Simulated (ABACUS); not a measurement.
# InP: single-point calculation at one volume of an equation of state (part 1 of 2)

The run: single-point calculation at one volume of an equation of state of InP (2 atoms in the cell). Method and program: Kohn-Sham DFT of a periodic cell, r2SCAN, SG15 ONCV 1.2 PBE, no spin polarisation (ABACUS 3.10.1).

The structure derives from an entry of the Crystallography Open Database. It belongs to a series of runs on one base structure; here: volume scaled by 1.06.

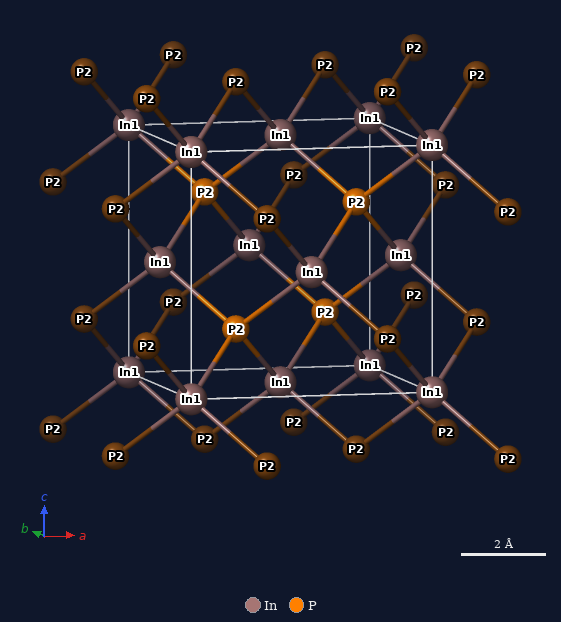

*The input geometry (ball-and-stick view of the cell 4 times as large as that of the calculation, set on its symmetry axes, seen slightly off an axis; neighbours outside the cell are drawn fainter; atoms are numbered from 1 in the order of the input).*

Near neighbours in the crystal (not all of them lie inside the picture): In has 4 P at 2.59 Å; P has 4 In at 2.59 Å.

## The input
```python
"""ABACUS run from a structure file: ASE reads it, the script writes STRU, KPT and INPUT."""
import re
import subprocess
from ase.io import read
from ase.units import Bohr

atoms = read("POSCAR")
atoms = atoms[(-atoms.numbers).argsort(kind="stable")]  # ABACUS lists atoms element by element
pseudo = {'In': 'In_ONCV_PBE-1.2.upf', 'P': 'P_ONCV_PBE-1.2.upf'}
orbital = {}
magmoms = None
kmesh = [5, 5, 5]
params = {
    'suffix': 'InP',
    'calculation': 'scf',
    'basis_type': 'pw',
    'pseudo_dir': './',
    'symmetry': 1,
    'dft_functional': 'MGGA_X_R2SCAN+MGGA_C_R2SCAN',
    'ecutwfc': 82,
    'pseudo_rcut': 7,
    'nspin': 1,
    'nbands': 13,
    'ks_solver': 'dav',
    'smearing_method': 'fd',
    'smearing_sigma': 0.00367493,
    'scf_thr': 1e-08,
    'scf_nmax': 100,
    'mixing_type': 'broyden',
    'mixing_beta': 0.7,
    'cal_force': 1,
    'cal_stress': 1,
    'mixing_tau': 1,
    'kpar': 4,
}

symbols = atoms.get_chemical_symbols()
elements = list(dict.fromkeys(symbols))
lines = ["ATOMIC_SPECIES"] + [f"{e} {atoms.get_masses()[symbols.index(e)]:.4f} {pseudo[e]}" for e in elements]
if orbital:
    lines += ["", "NUMERICAL_ORBITAL"] + [orbital[e] for e in elements]
lines += ["", "LATTICE_CONSTANT", f"{1 / Bohr:.10f}", "", "LATTICE_VECTORS"]
lines += [" ".join(f"{x:.10f}" for x in v) for v in atoms.cell]
lines += ["", "ATOMIC_POSITIONS", "Direct"]
for e in elements:
    lines += ["", e, "0.0", str(symbols.count(e))]
    for i, p in enumerate(atoms.get_scaled_positions(wrap=False)):
        if symbols[i] == e:
            mag = "" if magmoms is None else " mag " + " ".join(str(x) for x in (magmoms[i] if isinstance(magmoms[i], list) else [magmoms[i]]))
            lines.append(" ".join(f"{x:.10f}" for x in p) + " 1 1 1" + mag)
open("STRU", "w").write("\n".join(lines) + "\n")
open("KPT", "w").write("K_POINTS\n0\nGamma\n%d %d %d 0 0 0\n" % tuple(kmesh))
open("INPUT", "w").write("INPUT_PARAMETERS\n" + "".join(f"{k:<20s}{v}\n" for k, v in params.items()))

done = subprocess.run(['mpirun', '-np', '4', 'abacus'])
if done.returncode:
    raise SystemExit(done.returncode)
log = open("OUT.InP/running_scf.log").read()
print("final energy (eV):", re.findall(r"FINAL_ETOT_IS (\S+)", log))
```

## File POSCAR
```
InP
1.0
    0.0000000000      2.9879753761      2.9879753761
    2.9879753761      0.0000000000      2.9879753761
    2.9879753761      2.9879753761      0.0000000000
In P
1 1
Direct
    0.0000000000      0.0000000000      0.0000000000
    0.7500000000      0.7500000000      0.7500000000
```

## File INPUT
```
INPUT_PARAMETERS
suffix              InP
calculation         scf
basis_type          pw
pseudo_dir          ./
symmetry            1
dft_functional      MGGA_X_R2SCAN+MGGA_C_R2SCAN
ecutwfc             82
pseudo_rcut         7
nspin               1
nbands              13
ks_solver           dav
smearing_method     fd
smearing_sigma      0.00367493
scf_thr             1e-08
scf_nmax            100
mixing_type         broyden
mixing_beta         0.7
cal_force           1
cal_stress          1
mixing_tau          1
kpar                4
```

## File STRU
```
ATOMIC_SPECIES
In 114.8180 In_ONCV_PBE-1.2.upf
P 30.9738 P_ONCV_PBE-1.2.upf

LATTICE_CONSTANT
1.8897261258

LATTICE_VECTORS
0.0000000000 2.9879753761 2.9879753761
2.9879753761 0.0000000000 2.9879753761
2.9879753761 2.9879753761 0.0000000000

ATOMIC_POSITIONS
Direct

In
0.0
1
0.0000000000 0.0000000000 -0.0000000000 1 1 1

P
0.0
1
0.7500000000 0.7500000000 0.7500000000 1 1 1
```

## File KPT
```
K_POINTS
0
Gamma
5 5 5 0 0 0
```

Run on 4 threads of Intel Xeon @ 2.50GHz (Skylake/Cascade Lake), 12 GiB of memory available, shared host.

Launched with:
```bash
OMP_NUM_THREADS=1 python run_abacus.py > log
```

## Output
```
ABACUS v3.10.1

               Atomic-orbital Based Ab-initio Computation at UStc

 ------------------------------------------------------------------------------------

 READING GENERAL INFORMATION
                           global_out_dir = OUT.InP/
                           global_in_card = INPUT
                               pseudo_dir = ./
                              orbital_dir =
                                    DSIZE = 4
                                    GSIZE = 1

 READING UNITCELL INFORMATION
                                    ntype = 2
                  lattice constant (Bohr) = 1.88973
              lattice constant (Angstrom) = 1

 READING ATOM TYPE 1
                               atom label = In
                      L=0, number of zeta = 1
                      L=1, number of zeta = 1
                      L=2, number of zeta = 1
             number of atom for this type = 1

 READING ATOM TYPE 2
                               atom label = P
                      L=0, number of zeta = 1
                      L=1, number of zeta = 1
                      L=2, number of zeta = 1
             number of atom for this type = 1

                        TOTAL ATOM NUMBER = 2
DIRECT COORDINATES
    atom                   x                   y                   z     mag                  vx                  vy                  vz
taud_In1            0.0000000000        0.0000000000        0.0000000000  0.0000        0.0000000000        0.0000000000        0.0000000000
taud_P1            0.7500000000        0.7500000000        0.7500000000  0.0000        0.0000000000        0.0000000000        0.0000000000

                          Volume (Bohr^3) = 360.046
                             Volume (A^3) = 53.3532

 Lattice vectors: (Cartesian coordinate: in unit of a_0)
                   +0            +2.98798            +2.98798
             +2.98798                  +0            +2.98798
             +2.98798            +2.98798                  +0
 Reciprocal vectors: (Cartesian coordinate: in unit of 2 pi/a_0)
            -0.167337           +0.167337           +0.167337
            +0.167337           -0.167337           +0.167337
            +0.167337           +0.167337           -0.167337
 The esolver type has been set to : ksdft_pw

                PAO radial cut off (Bohr) = 7

 Read in pseudopotential file is In_ONCV_PBE-1.2.upf
                     pseudopotential type = NC
          exchange-correlation functional = PBE
                 nonlocal core correction = 0
                        valence electrons = 13
                                     lmax = 2
                           number of zeta = 0
                     number of projectors = 6
                           L of projector = 0
                           L of projector = 0
                           L of projector = 1
                           L of projector = 1
                           L of projector = 2
                           L of projector = 2
 XC functional updated to : MGGA_X_R2SCAN+MGGA_C_R2SCAN
          exchange-correlation functional = MGGA_X_R2SCAN+MGGA_C_R2SCAN
                PAO radial cut off (Bohr) = 7

 Read in pseudopotential file is P_ONCV_PBE-1.2.upf
                     pseudopotential type = NC
          exchange-correlation functional = PBE
                 nonlocal core correction = 0
                        valence electrons = 5
                                     lmax = 1
                           number of zeta = 0
                     number of projectors = 4
                           L of projector = 0
                           L of projector = 0
                           L of projector = 1
                           L of projector = 1
 XC functional updated to : MGGA_X_R2SCAN+MGGA_C_R2SCAN
          exchange-correlation functional = MGGA_X_R2SCAN+MGGA_C_R2SCAN
     initial pseudo atomic orbital number = 0

 SETUP THE ELECTRONS NUMBER
            electron number of element In = 13
      total electron number of element In = 13
             electron number of element P = 5
       total electron number of element P = 5
            AUTOSET number of electrons:  = 18
                           occupied bands = 9
                                   NBANDS = 13
                                   NLOCAL = 18

%%%%%%%%%%%%%%%%%%%%%%%%%%%%%%%%%%%%%%%%%%%%%%%%%%%%%%%%%%%%%%%%%%%%%%%%%%%%%%%%%%%%%%%%%%%%%%%%%%%%%%%%%%
 Warning: the number of valence electrons in pseudopotential > 3 for In: [Kr] 4d10 5s2 5p1
 Pseudopotentials with additional electrons can yield (more) accurate outcomes, but may be less efficient.
 If you're confident that your chosen pseudopotential is appropriate, you can safely ignore this warning.
%%%%%%%%%%%%%%%%%%%%%%%%%%%%%%%%%%%%%%%%%%%%%%%%%%%%%%%%%%%%%%%%%%%%%%%%%%%%%%%%%%%%%%%%%%%%%%%%%%%%%%%%%%

 SETUP THE PLANE WAVE BASIS
 energy cutoff for charge/potential (unit:Ry) = 328
            fft grid for charge/potential = [ 48, 48, 48 ]
                        fft grid division = [ 1, 1, 1 ]
        big fft grid for charge/potential = [ 48, 48, 48 ]
                                     nbxx = 110592
                                     nrxx = 110592

 SETUP PLANE WAVES FOR CHARGE/POTENTIAL
                    number of plane waves = 35989
                         number of sticks = 1429

 PARALLEL PW FOR CHARGE/POTENTIAL
     PROC   COLUMNS(POT)             PW
        1           1429          35989
 --------------- sum -------------------
        1           1429          35989
                            number of |g| = 355
                                  max |g| = 29.6539
                                  min |g| = 0

----------- Double Check Mixing Parameters Begin ------------
mixing_type: broyden
mixing_beta: 0.7
mixing_gg0: 1
mixing_gg0_min: 0.1
mixing_ndim: 8
----------- Double Check Mixing Parameters End ------------

 LATTICE VECTORS: (CARTESIAN COORDINATE: IN UNIT OF A0)
                   +0            +2.98798            +2.98798
             +2.98798                  +0            +2.98798
             +2.98798            +2.98798                  +0
                       right hand lattice = 1
                                   NORM_A = 4.22564
                                   NORM_B = 4.22564
                                   NORM_C = 4.22564
                           ALPHA (DEGREE) = 60
                           BETA  (DEGREE) = 60
                           GAMMA (DEGREE) = 60

 The lattice vectors have been changed (STRU_SIMPLE.cif)

(for optimal symmetric configuration:)
                             BRAVAIS TYPE = 3
                     BRAVAIS LATTICE NAME = 03. Cubic F (face-centered)
                                    ibrav = 3
                                    IBRAV = 3
                                  BRAVAIS = FACE CENTERED CUBIC
                       LATTICE CONSTANT A = 5.97595
Original cell was already a primitive cell.
                        ROTATION MATRICES = 48
              PURE POINT GROUP OPERATIONS = 24
                   SPACE GROUP OPERATIONS = 24
                                       C2 = 3
                                       C3 = 8
                                       C4 = 0
                                       C6 = 0
                                       S1 = 6
                                       S3 = 0
                                       S4 = 6
                                       S6 = 0
                              POINT GROUP = T_d
                                       C2 = 3
                                       C3 = 8
                                       C4 = 0
                                       C6 = 0
                                       S1 = 6
                                       S3 = 0
                                       S4 = 6
                                       S6 = 0
               POINT GROUP IN SPACE GROUP = T_d
```
